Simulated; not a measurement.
# GaN: response to strain

Aim: deform GaN (equal xx and yy strain of -3 %) and compute stress, forces and field gradients with LAPW, PAW and all-electron datasets made for the crystal.

Program: an electronic-structure code. Level of theory: DFT PBE, scalar-relativistic. These are calculated values, not measurements.

## (1) The starting structure

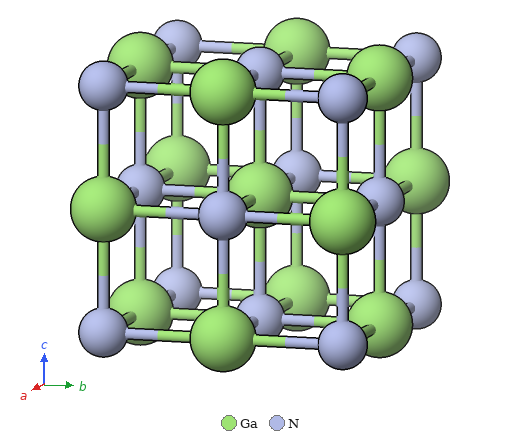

The starting structure, seen slightly off an axis (gallium green, nitrogen light blue). Atoms on the faces are drawn again on the opposite ones. The cell drawn here is the conventional one.

Structure file:

```xyz
2
Lattice="0.0000 1.9925 1.9925 1.9925 0.0000 1.9925 1.9925 1.9925 0.0000" Properties=species:S:1:pos:R:3 pbc="T T T"
Ga    1.9925    1.9925    1.9925
N     0.0000    0.0000    0.0000
```

Atoms are numbered in the order of the input: Ga1, N2.

## (2) The deformed structure

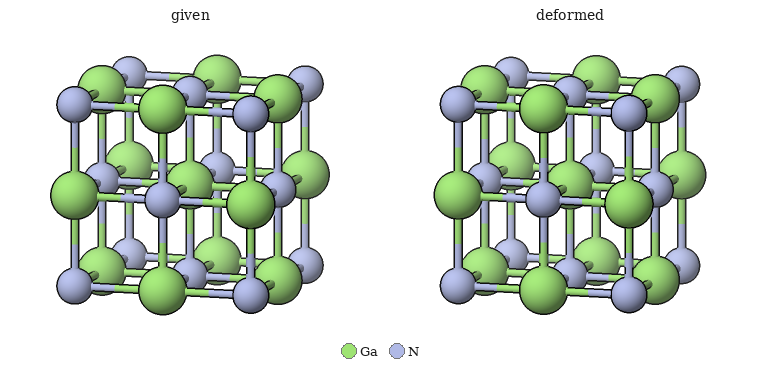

Given and deformed, at one scale.

Space group Fm-3m before, I4/mmm after.

## (3) LAPW, all electrons

File input.yaml:

```yaml
crystal:
  lattice:
    - [0.0, 1.932725, 1.9925]
    - [1.932725, 0.0, 1.9925]
    - [1.932725, 1.932725, 0.0]
  atoms:
    - { symbol: Ga, position: [0.5, 0.5, 0.5] }
    - { symbol: "N", position: [0.0, 0.0, 0.0] }
kpoints:
  mp_grid: { grid: [13, 13, 13] }
  band_path:
    path:
      - [0.0, 0.0, 0.0]
      - [0.0, 0.5, 0.5]
      - [0.25, 0.75, 0.5]
      - [0.0, 0.5, 0.0]
      - [0.0, 0.0, 0.0]
      - [0.5, 0.5, 0.0]
      - [0.3676125, 0.6323875, 0.0]
      - [-0.3676125, 0.3676125, 0.0]
      - [0.0, 0.0, 0.0]
    npoints: 5
scf:
  occupations: { method: fermi_dirac, width: 0.02 }
hamiltonian:
  xc: pbe
  pseudopotentials: { kind: all_electron, lapw: { basis_error: 0.001 } }
output:
  forces: true
  stress: true
  eigenvalues: true
```

On the command line:

```bash
> dft run input.yaml --threads 1 --pin off --max-ram 3072MiB --backend cpu --events-out ev --progress --plain --runs-dir out
```

The program printed, shortened:

```text
LAPW: plane waves up to 10.628 Å⁻¹, error target 1.0e-3 eV per atom; small_component_spin mean_spin; N in spheres of 0.848 Å, 7 of its electrons in bands, Dirac shells []; Ga in spheres of 1.085 Å, 21 of its electrons in bands, Dirac shells []
[...]
Pseudopotentials: kind: all_electron
Pseudopotential: Ga, LAPW, valence charge 21, Koelling and Harmon's equation, gaussian nucleus
Pseudopotential: N, LAPW, valence charge 7, Koelling and Harmon's equation, gaussian nucleus
Functional definition: PBE
[...]
Crystal: 2 atoms, lattice volume = 14.886 Å³
Basis set: ecut = 430.3917862284358 eV, 315 PW (Γ), exchange–correlation at level 2
Bands: 18, of which v1, the nominal top of the filled ones, is band 14 counted from 1 (13 counted from 0)
Symmetry: 16 space group operations
Space group: I4/mmm (ITA 139), of the structure as read, at distance tolerance 2.5e-5 Å
k-points: 196 of 2197
[...]
SCF iter   1: F=—  HF=-54390.945790 eV  |F-HF|=—  |Δ(HF+E_count)|=         —  Δρ=1.76e-1  dr2=4.53e0  ethr=1.62e-2  ⟨swp⟩=2.0  Hψ=22844  notcnv=0
[...]
the basis was enlarged: its passes take 151.3 KiB over the memory plan, 1 of 1 planned eigensolver slots
[...]
SCF iter   7: F=-54388.758017 eV  HF=-54388.758017 eV  |F-HF|=2.63e-9  |Δ(HF+E_count)|=   3.29e-7  Δρ=6.55e-6  dr2=2.52e-9  ethr=2.26e-9  ⟨swp⟩=3.0  Hψ=10455  notcnv=0
[...]
NSCF: frozen V_eff on 41 k-points
SCF converged after 7 iterations
Free energy (F): -54388.758017 eV
[...]
E sigma→0 (E₀):  -54388.758017 eV
Fermi energy:    21.806612 eV
[...]
--- Forces (eV/Å), atoms counted from 1 ---
  atom   1  Ga     0.00000000     0.00000000    -0.00000000
  atom   2  N     -0.00000000     0.00000000     0.00000000
[...]
--- Stress (GPa, compression-positive) ---
      110.039810       0.000000       0.000000
        0.000000     110.039810       0.000000
        0.000000       0.000000      89.398508
  P = ⅓ Tr σ = 103.1594 GPa (1031.594 kbar)
--- Band table (eV; the first three rows and the last of 196) ---
  k-point 0: bands = ["-354.1366", "-122.1156", "-72.8927", "-72.8611", "-72.8611", "0.6243", "6.3840", "6.4319", "6.4319", "6.5628", "6.6176", "19.6678", "19.6678", "19.9328", "25.9352", "36.4793", "36.7199", "36.7199"]
[...]
```

Wall time 24 s (1 thread of Arm Neoverse V2, shared host); peak memory 0.53 GiB.

This run gives: pressure 103.16 GPa; gap 2.05 eV.

## (4) PAW on the default files

File input.yaml:

```yaml
crystal:
  lattice:
    - [0.0, 1.932725, 1.9925]
    - [1.932725, 0.0, 1.9925]
    - [1.932725, 1.932725, 0.0]
  atoms:
    - { symbol: Ga, position: [0.5, 0.5, 0.5] }
    - { symbol: "N", position: [0.0, 0.0, 0.0] }
kpoints:
  mp_grid: { grid: [13, 13, 13] }
scf:
  occupations: { method: fermi_dirac, width: 0.02 }
hamiltonian:
  xc: pbe
  pseudopotentials: { kind: paw }
output:
  forces: true
  stress: true
  eigenvalues: true
  efg: { contact_densities: true }
```

On the command line:

```bash
> dft run input.yaml --threads 1 --pin off --max-ram 3072MiB --backend cpu --events-out ev --progress --plain --runs-dir out
```

The program printed, shortened:

```text
[...]
Pseudopotentials: kind: paw
Pseudopotential: Ga, paw, valence charge 13, recommended cutoff 420 eV (normal)
Pseudopotential: N, paw, valence charge 5, recommended cutoff 420 eV (normal)
Functional definition: PBE
[...]
Crystal: 2 atoms, lattice volume = 14.886 Å³
Basis set: ecut = 420 eV, 291 PW (Γ), exchange–correlation on 40×40×40 points (8 copies of the dense FFT grid, shifted against one another)
Bands: 13, of which v1, the nominal top of the filled ones, is band 9 counted from 1 (8 counted from 0)
Symmetry: 16 space group operations
Space group: I4/mmm (ITA 139), of the structure as read, at distance tolerance 2.5e-5 Å
k-points: 196 of 2197
[...]
SCF iter   1: F=—  HF=-4165.802025 eV  |F-HF|=—  |Δ(HF+E_count)|=         —  Δρ=4.10e-3  dr2=1.67e-3  ethr=1.77e-3  ⟨swp⟩=4.9  Hψ=13445  notcnv=0
[...]
Fermi energy:    19.107121 eV
[...]
--- Forces (eV/Å), atoms counted from 1 ---
  atom   1  Ga     0.00000000     0.00000000     0.00000000
  atom   2  N     -0.00000000    -0.00000000    -0.00000000
[...]
--- Stress (GPa, compression-positive) ---
      110.138324       0.000000       0.000000
        0.000000     110.138324      -0.000000
        0.000000       0.000000      89.427304
  P = ⅓ Tr σ = 103.2347 GPa (1032.347 kbar)
--- PAW observables at the nuclei: V_zz in 10²¹ V/m², potentials from the cell's mean, atoms counted from 1 ---
  atom   1  Ga V_zz =    +3.443723   η = 0.0000   by run symmetry: allowed
            electrostatic potential = -4143.428166 V   contact ρ = 187389.455360 e/Å³
  atom   2  N  V_zz =    -0.049727   η = 0.0000   by run symmetry: allowed
            electrostatic potential = -527.717552 V   contact ρ = 1413.454695 e/Å³
--- Band table (eV; the first three rows and the last of 196) ---
  k-point 0: bands = ["-2.0756", "3.7125", "3.7593", "3.7593", "3.8890", "3.9457", "16.9639", "16.9639", "17.2283", "23.2032", "33.7958", "34.0344", "34.0344"]
[...]
```

It took 3 s on 1 thread of Arm Neoverse V2, shared host; peak memory 0.36 GiB.

Result: pressure 103.23 GPa; gap on the k mesh 2.16 eV (an odd mesh misses the zone boundary); Vzz Ga1 3.44 (η = 0.00), N2 -0.05 (η = 0.00) (10²¹ V/m²).

## (5) All-electron PAW on datasets made for the crystal

Changes to input.yaml since step 4:

```diff
@@ -14,3 +14,3 @@
   xc: pbe
-  pseudopotentials: { kind: paw }
+  pseudopotentials: { kind: all_electron, datasets: crystal }
 output:
```

On the command line:

```bash
> dft run input.yaml --threads 1 --pin off --max-ram 3072MiB --backend cpu --events-out ev --progress --plain --runs-dir out
```

The program printed, shortened:

```text
[...]
Pseudopotentials: kind: all_electron
Pseudopotential: Ga, paw, valence charge 21, recommended cutoff 500 eV (normal), Koelling and Harmon's equation, gaussian nucleus
Pseudopotential: N, paw, valence charge 5, recommended cutoff 500 eV (normal), Koelling and Harmon's equation, gaussian nucleus
Functional definition: PBE
[...]
Crystal: 2 atoms, lattice volume = 14.886 Å³
Basis set: ecut = 500 eV, 363 PW (Γ), exchange–correlation on 48×48×40 points (8 copies of the dense FFT grid, shifted against one another)
Bands: 13, of which v1, the nominal top of the filled ones, is band 9 counted from 1 (8 counted from 0)
Symmetry: 16 space group operations
Space group: I4/mmm (ITA 139), of the structure as read, at distance tolerance 2.5e-5 Å
k-points: 196 of 2197
[...]
  atom   1  Ga     0.00000000     0.00000000    -0.00000000
  atom   2  N     -0.00000000     0.00000000     0.00000000
[...]
--- Stress (GPa, compression-positive) ---
      110.035378       0.000000       0.000000
        0.000000     110.035378       0.000000
        0.000000       0.000000      89.400091
  P = ⅓ Tr σ = 103.1569 GPa (1031.569 kbar)
  It holds what live shells' own plane waves past their cutoff add
--- PAW observables at the nuclei: V_zz in 10²¹ V/m², potentials from the cell's mean, atoms counted from 1 ---
  atom   1  Ga V_zz =    +3.445752   η = 0.0000   by run symmetry: allowed
            electrostatic potential = -4143.072021 V   contact ρ = 187459.047692 e/Å³
  atom   2  N  V_zz =    -0.034866   η = 0.0000   by run symmetry: allowed
            electrostatic potential = -527.693115 V   contact ρ = 1413.695799 e/Å³
--- Band table (eV; the first three rows and the last of 196) ---
  k-point 0: bands = ["0.6243", "6.3835", "6.4322", "6.4322", "6.5632", "6.6170", "19.6677", "19.6677", "19.9328", "25.9352", "36.4792"]
[...]
```

Run time: 14 s. Hardware: 1 thread of Arm Neoverse V2, shared host; peak memory 0.67 GiB.

Result: pressure 103.16 GPa; gap on the k mesh 2.16 eV (an odd mesh misses the zone boundary); Vzz Ga1 3.45 (η = 0.00), N2 -0.03 (η = 0.00) (10²¹ V/m²).

## (6) Side by side

Stress (GPa, compression positive):

| method | xx | yy | zz | yz | xz | xy |
| --- | --- | --- | --- | --- | --- | --- |
| LAPW | 110.04 | 110.04 | 89.40 | 0.00 | 0.00 | 0.00 |
| PAW | 110.14 | 110.14 | 89.43 | 0.00 | 0.00 | 0.00 |
| crystal datasets | 110.04 | 110.04 | 89.40 | 0.00 | 0.00 | 0.00 |

| method | pressure (GPa) | gap on the k mesh (eV) | Vzz Ga1 (10²¹ V/m²) | Vzz N2 (10²¹ V/m²) | SCF cycles, all passes |
| --- | --- | --- | --- | --- | --- |
| LAPW | 103.16 | 2.16 | – | – | 7 |
| PAW | 103.23 | 2.16 | 3.44 | -0.05 | 6 |
| crystal datasets | 103.16 | 2.16 | 3.45 | -0.03 | 8 |

## (7) Summary of results

| quantity | value |
| --- | --- |
| pressure | LAPW 103.16, PAW 103.23, crystal datasets 103.16 GPa |
| largest shear or deviatoric stress (LAPW) | 13.76 GPa |

What this shows: The largest part of the stress beyond the pressure is 13.76 GPa in size, in the zz component; the atoms are carried along and not relaxed. No run of the undeformed cell stands beside it, so the pressure holds what the given cell had before the change. PAW: stress within 0.10 GPa of LAPW. Crystal datasets: stress within 0.01 GPa of LAPW.
